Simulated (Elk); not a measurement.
# Does SrFeO3 carry moments in Elk?, part 2 of 2

Wanted: the moments of SrFeO3 and the energy gained by spin polarisation.

Elk 11.2.3 (patched build); PBE with U = 5.40 eV, J = 0.90 eV on Fe d; all-electron APW+lo, Dirac cores, scalar-relativistic bands.

So far. Step 2 (Start 1: ferro +): After 24 cycles the largest moment stands at 3.70 μB.

## Step 3: Order 2, typed as no spin polarisation

This run holds no moments, which gives a state to set the others against.

elk.in

```
tasks
  0

xctype
  20

epsengy
  1e-05

maxscl
  100

rgkmax
  7.0

nempty
  12

swidth
  0.003

lmaxi
  3

sppath
  './'

avec
  7.23540945153 0.00000000000 0.00000000000
  0.00000000000 7.23540945153 0.00000000000
  0.00000000000 0.00000000000 7.23540945153

atoms
  3
  'Sr.in'
  1
  0.0000000000 0.0000000000 0.0000000000   0.000000 0.000000 0.000000
  'Fe.in'
  1
  0.5000000000 0.5000000000 0.5000000000   0.000000 0.000000 0.000000
  'O.in'
  3
  0.0000000000 0.5000000000 0.5000000000   0.000000 0.000000 0.000000
  0.5000000000 0.0000000000 0.5000000000   0.000000 0.000000 0.000000
  0.5000000000 0.5000000000 0.0000000000   0.000000 0.000000 0.000000

ngridk
  6 6 6

dft+u
  1 1
  2 2 0.198446 0.033074
```

Run with:

```sh
$ OMP_NUM_THREADS=4 elk
```

Numbers of over 12 decimals in the logs are rounded to 6 here.

Output:

```text
Warning(gndstate): forces or DFT+U at lmaxo under 8 : 6
  [figures from our tests cut]: type lmaxo 8 and lmaxapw 10

--- INFO.OUT ---
┌─────────────────────────┐
│ Elk code version 11.2.3 │
└─────────────────────────┘

All units are atomic (Hartree, Bohr, etc.)

┌─────────────────────────────────────────────────┐
│ Ground-state run starting from atomic densities │
└─────────────────────────────────────────────────┘

Lattice vectors :
   7.235409452       0.000000000       0.000000000
   0.000000000       7.235409452       0.000000000
   0.000000000       0.000000000       7.235409452

Species : 1 (Sr)
 parameters loaded from : Sr.in
 name : strontium
 nuclear charge    :   -38.00000000
 electronic charge :    38.00000000
 atomic mass :    159721.4892
 muffin-tin radius :    2.600000000
 number of radial points in muffin-tin :   1193
 inner part over the whole radius :   0.9909106339E-02
 number on inner part of muffin-tin    :    847
 approximate nuclear radius :   0.8067967193E-04
 number of mesh points to nuclear radius :    415
 atomic positions (lattice), magnetic fields (Cartesian) :
  1 :   0.00000000  0.00000000  0.00000000    0.00000000  0.00000000  0.00000000

Species : 2 (Fe)
 parameters loaded from : Fe.in
 name : iron
 nuclear charge    :   -26.00000000
 electronic charge :    26.00000000
 atomic mass :    101799.2075
 muffin-tin radius :    2.038688415
 number of radial points in muffin-tin :    993
 inner part over the whole radius :   0.9910363824E-02
 number on inner part of muffin-tin    :    697
 approximate nuclear radius :   0.7160107270E-04
 number of mesh points to nuclear radius :    335
 atomic positions (lattice), magnetic fields (Cartesian) :
  1 :   0.50000000  0.50000000  0.50000000    0.00000000  0.00000000  0.00000000

Species : 3 (O)
 parameters loaded from : O.in
 name : oxygen
 nuclear charge    :   -8.000000000
 electronic charge :    8.000000000
 atomic mass :    29165.12205
 muffin-tin radius :    1.529016311
 number of radial points in muffin-tin :    593
 inner part over the whole radius :   0.9975473927E-02
 number on inner part of muffin-tin    :    406
 approximate nuclear radius :   0.5115538663E-04
 number of mesh points to nuclear radius :    175
 atomic positions (lattice), magnetic fields (Cartesian) :
  1 :   0.00000000  0.50000000  0.50000000    0.00000000  0.00000000  0.00000000
  2 :   0.50000000  0.00000000  0.50000000    0.00000000  0.00000000  0.00000000
  3 :   0.50000000  0.50000000  0.00000000    0.00000000  0.00000000  0.00000000

Total number of atoms per unit cell :    5
Total muffin-tin volume :    154.0357206
 ratio of muffin-tin to unit cell volume :   0.4066606083

Spin treatment :
 spin-unpolarised

Number of Bravais lattice symmetries :   48
Number of crystal symmetries         :   48
Crystal has inversion symmetry
Real symmetric eigensolver will be used

k-point grid :      6     6     6
k-point offset :    0.000000000       0.000000000       0.000000000
k-point set is reduced with full crystal symmetry group
Total number of k-points :       20

Muffin-tin radius times maximum |G+k| :    7.000000000
 using average radius
Maximum |G+k| for APW functions       :    3.793734710
Maximum (1/2)|G+k|²                   :    7.196211524
Maximum |G| for potential and density :    12.00000000
Constant for pseudocharge density :    8
 order of it for each species :   15  15  15
 order of it for pair densities of each species (exact exchange by exxq0 0: 15) :   15  12   5
Radial integration step length :    1

G-vector grid sizes :     28    28    28
Number of G-vectors :    11067

Maximum angular momentum used for
 APW functions            :    8
 outer part of muffin-tin :    6
 inner part of muffin-tin :    3

Number of empty states         :     60
Total number of valence states :     83
Total number of core states    :     44

Third-order local-orbitals added for an l without core states : T
Total number of local-orbitals :     55

Exchange-correlation functional :     20     0     0
 Perdew-Burke-Ernzerhof, Phys. Rev. Lett. 77, 3865 (1996)
 gradient requirement :    1
 generalised gradient approximation (GGA)

DFT+U calculation
 fully localised limit (FLL)
 see Phys. Rev. B 52, R5467 (1995)
 species : 2 (Fe), l = 2, U =   0.19844600, J =   0.03307400

Smearing type :    3
 Fermi-Dirac
Smearing width :   0.3000000000E-02
Effective electronic temperature (K) :    947.3250744

Mixing type :    3
 Broyden mixing, J. Phys. A: Math. Gen. 17, L317 (1984)

Kohn-Sham potential initialised from atomic data

┌──────────────────────────────┐
│ Self-consistent loop started │
└──────────────────────────────┘

┌─────────────────┐
│ Loop number : 1 │
└─────────────────┘

Energies :
 Fermi                       :     0.164710
 sum of occupied eigenvalues :     -2727.7330669417
 electron kinetic            :      4784.7399598566
 core electron kinetic       :      4553.7211196298
 Coulomb                     :     -9277.2057310830
 Coulomb potential           :     -7275.2499836090
 nuclear-nuclear             :     -659.97597515106
 electron-nuclear            :     -9974.8755998708
 Hartree                     :      1357.6458439388
 Madelung                    :     -5639.5807392785
 xc potential                :     -237.22304318922
 exchange                    :     -182.65513505053
 correlation                 :     -3.917988
 DFT+U                       :     0.200770
 electron entropic           :    -0.50940044185483E-02
 total energy                :     -4678.8432177271

Density of states at Fermi energy :    175.6255673
 (states/Hartree/unit cell)

Estimated indirect band gap :   0.2156418787E-02
 from k-point 10 to k-point 7
Estimated direct band gap   :   0.2262930888E-02
 at k-point 7

Charges :
 core                        :    44.00000000
 valence                     :    44.00000000
 interstitial                :    6.989434043
 muffin-tins (core leakage)
  species : 1 (Sr)
   atom 1                    :    35.92322009     (  0.2927481792E-04)
  species : 2 (Fe)
   atom 1                    :    22.91991261     ( -0.2164178845E-06)
  species : 3 (O)
   atom 1                    :    7.389144419     ( -0.9383394506E-08)
   atom 2                    :    7.389144419     ( -0.9383394506E-08)
   atom 3                    :    7.389144419     ( -0.9383394506E-08)
 total in muffin-tins        :    81.01056596
 total calculated charge     :    87.99948996
 total charge                :    88.00000000
 error                       :   0.5100400576E-03

[... earlier loops left out ...]

┌──────────────────┐
│ Loop number : 31 │
└──────────────────┘

Energies :
 Fermi                       :     0.240279
 sum of occupied eigenvalues :     -2717.2105179131
 electron kinetic            :      4790.5221530610
 core electron kinetic       :      4553.0103975927
 Coulomb                     :     -9282.3733576608
 Coulomb potential           :     -7265.0657748171
 nuclear-nuclear             :     -659.97597515106
 electron-nuclear            :     -9995.2296110536
 Hartree                     :      1372.8322285438
 Madelung                    :     -5649.8404702523
 xc potential                :     -242.66689615702
 exchange                    :     -182.85189307754
 correlation                 :     -3.939836
 DFT+U                       :     0.304259
 electron entropic           :    -0.67110955166166E-02
 total energy                :     -4678.3453854371

Density of states at Fermi energy :    240.5109729
 (states/Hartree/unit cell)

Estimated indirect band gap :   0.9501447949E-03
 from k-point 15 to k-point 17
Estimated direct band gap   :   0.3911531197E-02
 at k-point 9

Charges :
 core                        :    44.00000000
 valence                     :    44.00000000
 interstitial                :    7.128158436
 muffin-tins (core leakage)
  species : 1 (Sr)
   atom 1                    :    36.02207810     (  0.2834681071E-04)
  species : 2 (Fe)
   atom 1                    :    24.12233251     ( -0.2164200925E-06)
  species : 3 (O)
   atom 1                    :    6.909143649     ( -0.3202098586E-08)
   atom 2                    :    6.909143649     ( -0.3202098586E-08)
   atom 3                    :    6.909143649     ( -0.3202098586E-08)
 total in muffin-tins        :    80.87184156
 total calculated charge     :    87.99967594
 total charge                :    88.00000000
 error                       :   0.3240626618E-03

┌──────────────────────────────┐
│ Self-consistent loop stopped │
└──────────────────────────────┘

Warning : forces or DFT+U at lmaxo under 8 : 6

Wrote STATE.OUT
```

The job ended after 61 s (4 threads of Arm Neoverse V2, shared host; peak memory 0.35 GiB; 3.8 min of CPU time).

Read from the output:

```yaml
density_of_states_at_the_fermi_level: 8.839 states/eV/cell
final_state: non-magnetic (no spin polarisation)
```

It lies 2621 meV a seeded atom over the first start.

## Step 4: Energies of the orders

These are free energies at a smearing of 0.0816 eV, so its entropy term is in the differences. They are divided by the number of seeded atoms, so that cells of unlike size compare.

Orders:

| start | final state | typed order kept | energy over the lowest (meV a seeded atom) | largest sphere moment (μB) | net moment (μB a primitive cell) | DOS at the Fermi level (states/eV a primitive cell) | mesh matched | CPU time (s) |
| --- | --- | --- | --- | --- | --- | --- | --- | --- |
| ferro + | ferromagnetic | yes | 0 | 3.696 | 4.07 | 0.5632 | yes | 527.9 |
| no spin polarisation | non-magnetic | - | 2621 | 0 | 0 | 8.839 | yes | 230.2 |

## Step 5: Orbital moments

Orbital moments arise only with spin–orbit coupling, and measured moments hold them.

The run goes on from the saved lowest state, with the moments along the z axis of the cell.

elk.in, as its differences from that of step 3:

```diff
@@ -1,3 +1,4 @@
 tasks
-  0
+  1
+  15
 
@@ -5,2 +6,5 @@
   20
+
+reducebf
+  0.6
 
@@ -24,2 +28,11 @@
 
+spinpol
+  .true.
+
+spinorb
+  .true.
+
+cmagz
+  .true.
+
 sppath
@@ -39,3 +52,3 @@
   1
-  0.5000000000 0.5000000000 0.5000000000   0.000000 0.000000 0.000000
+  0.5000000000 0.5000000000 0.5000000000   0.000000 0.000000 -0.000600
   'O.in'
```

Run with:

```sh
$ OMP_NUM_THREADS=4 elk
```

Output:

```text
Warning(gndstate): forces or DFT+U at lmaxo under 8 : 6
  [figures from our tests cut]: type lmaxo 8 and lmaxapw 10
Warning(chksvso): spin-orbit splittings by the second variation are low [figures from our tests cut]: local-orbitals by j (lorbdm 7 and 8, zora) mend levels alone

--- INFO.OUT ---
┌─────────────────────────┐
│ Elk code version 11.2.3 │
└─────────────────────────┘

All units are atomic (Hartree, Bohr, etc.)

┌──────────────────────────────────────────┐
│ Ground-state run resuming from STATE.OUT │
└──────────────────────────────────────────┘

Lattice vectors :
   7.235409452       0.000000000       0.000000000
   0.000000000       7.235409452       0.000000000
   0.000000000       0.000000000       7.235409452

Species : 1 (Sr)
 parameters loaded from : Sr.in
 name : strontium
 nuclear charge    :   -38.00000000
 electronic charge :    38.00000000
 atomic mass :    159721.4892
 muffin-tin radius :    2.600000000
 number of radial points in muffin-tin :   1193
 inner part over the whole radius :   0.9909106339E-02
 number on inner part of muffin-tin    :    847
 approximate nuclear radius :   0.8067967193E-04
 number of mesh points to nuclear radius :    415
 atomic positions (lattice), magnetic fields (Cartesian) :
  1 :   0.00000000  0.00000000  0.00000000    0.00000000  0.00000000  0.00000000

Species : 2 (Fe)
 parameters loaded from : Fe.in
 name : iron
 nuclear charge    :   -26.00000000
 electronic charge :    26.00000000
 atomic mass :    101799.2075
 muffin-tin radius :    2.038688415
 number of radial points in muffin-tin :    993
 inner part over the whole radius :   0.9910363824E-02
 number on inner part of muffin-tin    :    697
 approximate nuclear radius :   0.7160107270E-04
 number of mesh points to nuclear radius :    335
 atomic positions (lattice), magnetic fields (Cartesian) :
  1 :   0.50000000  0.50000000  0.50000000    0.00000000  0.00000000  0.00000000

Species : 3 (O)
 parameters loaded from : O.in
 name : oxygen
 nuclear charge    :   -8.000000000
 electronic charge :    8.000000000
 atomic mass :    29165.12205
 muffin-tin radius :    1.529016311
 number of radial points in muffin-tin :    593
 inner part over the whole radius :   0.9975473927E-02
 number on inner part of muffin-tin    :    406
 approximate nuclear radius :   0.5115538663E-04
 number of mesh points to nuclear radius :    175
 atomic positions (lattice), magnetic fields (Cartesian) :
  1 :   0.00000000  0.50000000  0.50000000    0.00000000  0.00000000  0.00000000
  2 :   0.50000000  0.00000000  0.50000000    0.00000000  0.00000000  0.00000000
  3 :   0.50000000  0.50000000  0.00000000    0.00000000  0.00000000  0.00000000

Total number of atoms per unit cell :    5
Total muffin-tin volume :    154.0357206
 ratio of muffin-tin to unit cell volume :   0.4066606083

Spin treatment :
 spin-polarised
 spin-orbit coupling
 global magnetic field (Cartesian) :    0.000000000       0.000000000       0.000000000
 collinear magnetisation in z-direction

Number of Bravais lattice symmetries :   48
Number of crystal symmetries         :    8
Crystal has inversion symmetry
Real symmetric eigensolver will be used

k-point grid :      6     6     6
k-point offset :    0.000000000       0.000000000       0.000000000
k-point set is reduced with full crystal symmetry group
Total number of k-points :       44

Muffin-tin radius times maximum |G+k| :    7.000000000
 using average radius
Maximum |G+k| for APW functions       :    3.793734710
Maximum (1/2)|G+k|²                   :    7.196211524
Maximum |G| for potential and density :    12.00000000
Constant for pseudocharge density :    8
 order of it for each species :   15  15  15
 order of it for pair densities of each species (exact exchange by exxq0 0: 15) :   15  12   5
Radial integration step length :    1

G-vector grid sizes :     28    28    28
Number of G-vectors :    11067

Maximum angular momentum used for
 APW functions            :    8
 outer part of muffin-tin :    6
 inner part of muffin-tin :    3

Number of empty states         :     60
Total number of valence states :    166
Total number of core states    :     44

Third-order local-orbitals added for an l without core states : T
Total number of local-orbitals :     55

Exchange-correlation functional :     20     0     0
 Perdew-Burke-Ernzerhof, Phys. Rev. Lett. 77, 3865 (1996)
 gradient requirement :    1
 generalised gradient approximation (GGA)

DFT+U calculation
 fully localised limit (FLL)
 see Phys. Rev. B 52, R5467 (1995)
 species : 2 (Fe), l = 2, U =   0.19844600, J =   0.03307400

Smearing type :    3
 Fermi-Dirac
Smearing width :   0.3000000000E-02
Effective electronic temperature (K) :    947.3250744

Mixing type :    3
 Broyden mixing, J. Phys. A: Math. Gen. 17, L317 (1984)

Potential read in from STATE.OUT

┌──────────────────────────────┐
│ Self-consistent loop started │
└──────────────────────────────┘

[... earlier loops left out ...]

┌──────────────────┐
│ Loop number : 20 │
└──────────────────┘

Energies :
 Fermi                       :     0.251983
 sum of occupied eigenvalues :     -2717.9677321433
 electron kinetic            :      4790.8494529603
 core electron kinetic       :      4552.9574821845
 Coulomb                     :     -9282.7104396456
 Coulomb potential           :     -7265.9546610584
 nuclear-nuclear             :     -659.97597515106
 electron-nuclear            :     -9994.9832889466
 Hartree                     :      1372.2488244521
 Madelung                    :     -5649.7331091163
 xc potential                :     -242.56046404107
 xc effective B-field        :    -0.302060
 external B-field            :      0.000000
 exchange                    :     -183.00796415836
 correlation                 :     -3.927754
 DFT+U                       :     0.353817
 electron entropic           :    -0.55252528717775E-03
 total energy                :     -4678.4434405482
 (external B-field energy excluded from total)

Density of states at Fermi energy :    15.35080533
 (states/Hartree/unit cell)

Estimated indirect band gap :   0.8713814906E-02
 from k-point 44 to k-point 8
Estimated direct band gap   :   0.2952186570E-01
 at k-point 19

Charges :
 core                        :    44.00000000
 valence                     :    44.00000000
 interstitial                :    7.194374837
 muffin-tins (core leakage)
  species : 1 (Sr)
   atom 1                    :    36.03285446     (  0.2842151596E-04)
  species : 2 (Fe)
   atom 1                    :    23.95535832     ( -0.2164205650E-06)
  species : 3 (O)
   atom 1                    :    6.939155097     ( -0.2377203767E-08)
   atom 2                    :    6.939155097     ( -0.2377203767E-08)
   atom 3                    :    6.939102188     ( -0.2374209718E-08)
 total in muffin-tins        :    80.80562516
 total calculated charge     :    87.99961703
 total charge                :    88.00000000
 error                       :   0.3829650216E-03

Moments :
 interstitial                :   0.1446688645
 muffin-tins
  species : 1 (Sr)
   atom 1                    :   0.7837645486E-02
  species : 2 (Fe)
   atom 1                    :    3.692866362
  species : 3 (O)
   atom 1                    :   0.7403048391E-01
   atom 2                    :   0.7403048391E-01
   atom 3                    :   0.7337736913E-01
 total in muffin-tins        :    3.922142345
 total moment                :    4.066811209

┌──────────────────────────────┐
│ Self-consistent loop stopped │
└──────────────────────────────┘

Warning : forces or DFT+U at lmaxo under 8 : 6

Wrote STATE.OUT
```

Elapsed: 6 min, on 4 threads; peak memory 0.42 GiB.

Spin moment in the muffin-tin sphere by atom:

```
atom  spin moment in the muffin-tin sphere (μB)
 Sr1                                       0.01
 Fe2                                       3.69
  O3                                       0.07
  O4                                       0.07
  O5                                       0.07
```

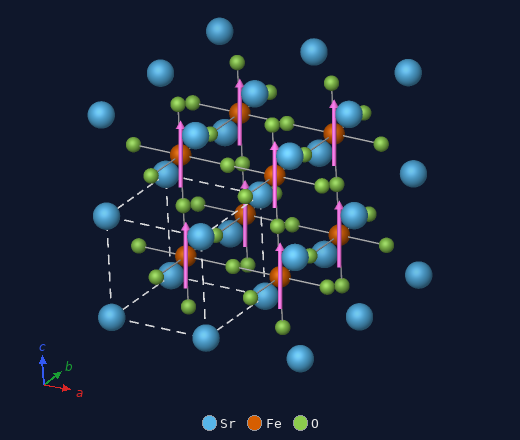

Spin moment in the muffin-tin sphere as arrows, the longest 3.69 μB. Up and down stand for the sign. Arrows give size and sign along the axis of quantisation, drawn up and down the page. 2×2×2 cells are drawn. Some periodic images of atoms are drawn too.

Read from the output:

| Quantity | Value |
| --- | --- |
| density of states at the Fermi level | 0.5641 states/eV/cell |
| moment between the spheres | 0.1447 μB |
| magnetization | 4.067 μB |
| final state | ferromagnetic |

Orbital moment <L> in the sphere by atom:

```
atom  x (μB)  y (μB)   z (μB)    size
 Sr1  0.0000  0.0000   0.0001  0.0001
 Fe2  0.0000  0.0000   0.0105  0.0105
  O3  0.0000  0.0000   0.0026  0.0026
  O4  0.0000  0.0000   0.0026  0.0026
  O5  0.0000  0.0000  -0.0006  0.0006
```

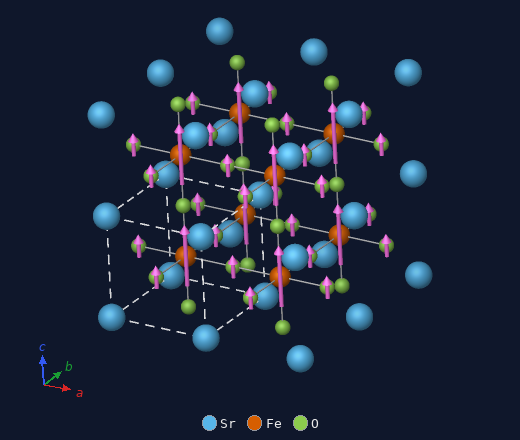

Orbital moment <L> in the sphere as arrows, the longest 0.0105 μB. Each arrow also spans its atom, so small moments look longer than they are. 2×2×2 cells are drawn. Some periodic images of atoms are drawn too.

## Step 6: Outcome

```
lower run                                                            : with moments
largest site moment                                                  : 3.70 μB
run without spin seeds, over the lowest                              : 2621 meV a seeded atom
with spin–orbit coupling: largest spin moment and its orbital moment : 3.69 and 0.0105 μB
```

In words: The crystal holds moments, up to 3.70 μB, and gains 2621 meV a seeded atom by them. Under a U a spinless open shell is left with part-filled orbitals, which the U penalises, so its energy is no clean measure of what the moments gain. The orbital moment is almost quenched. No antiferromagnetic order was tried, so the session says nothing on how the moments order. Computed site moments are spin alone, inside the muffin-tin sphere; measured ones also hold the orbital part and what lies outside the sphere, and fluctuations can lower them. With a GGA and lmaxo under 10 this build's totals carry angular errors that reach some ten meV an atom in oxides, so smaller differences are in doubt. Under a U a part-filled d shell can order its orbitals; no such lower state was searched for, and the cell's symmetry can forbid it.

Computed beside measured:

```
        quantity  measured  PBE with U = 5.40 eV, J = 0.90 eV on Fe d
moment (Fe) (μB)      2.96                             3.70 (+24.9 %)
```

Measured values from arxiv:1207.0921 (2012).

How well it matches: The moment is off by +24.9 %. No cell relaxation is part of this session.

[Logs and program files are shortened in this print: banners, set-up blocks, solver, clock and traceback lines can be left out without a mark of their own.]

[Logs are printed without paths, hosts, clocks, repeated set-up lines and the standing remarks that a program may print on its own settings, such as how far it seeks lower states.]

[Hosts, paths, dates, database ids (printed as entryN), source tags and the programs' standing remarks are cut or masked in the printed files.]

[Where a cell is said to come from a database of computed structures, the database is the Materials Project.]
